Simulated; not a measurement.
# HfSeS monolayer: density of states by element and shell

HfSeS monolayer, a = 3.702 Å in the plane. Calculated with the LDA functional (a plane-wave cutoff of 420 eV and 12 × 12 × 1 k-points). The curves are smoothed (Gaussian, σ = 0.14 eV). Zero is the top of the valence band.

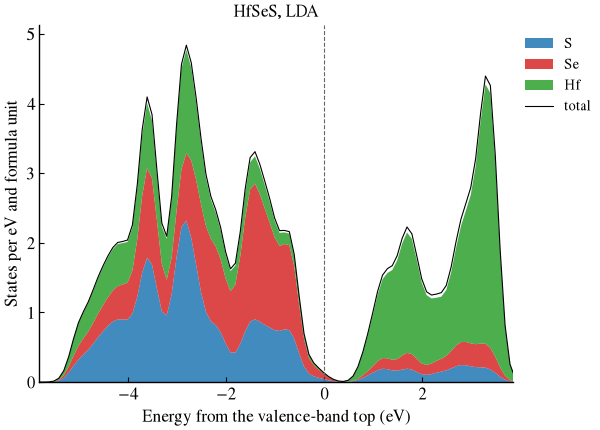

The uppermost 1 eV of the filled states is a mix of Se 4p (56 %) and S 3p (34 %). Above the gap of 0.9 eV, the first 1.5 eV of empty states are mainly Hf 5d (74 %). The upper valence band spans 5.2 eV and holds 12 electrons per formula unit.

LDA as a rule gives too small a gap. Spin–orbit coupling is left out; with Hf it would split and shift some states.

Cost of the run (SCF, states at listed k-points, fields at the nuclei and DOS, LDA, HfSeS, 3 atoms, k-mesh 12×12×1, cutoff 420 eV): 8.7 s of wall time on 2 threads of AMD EPYC 9R45 (Zen 5), shared host.
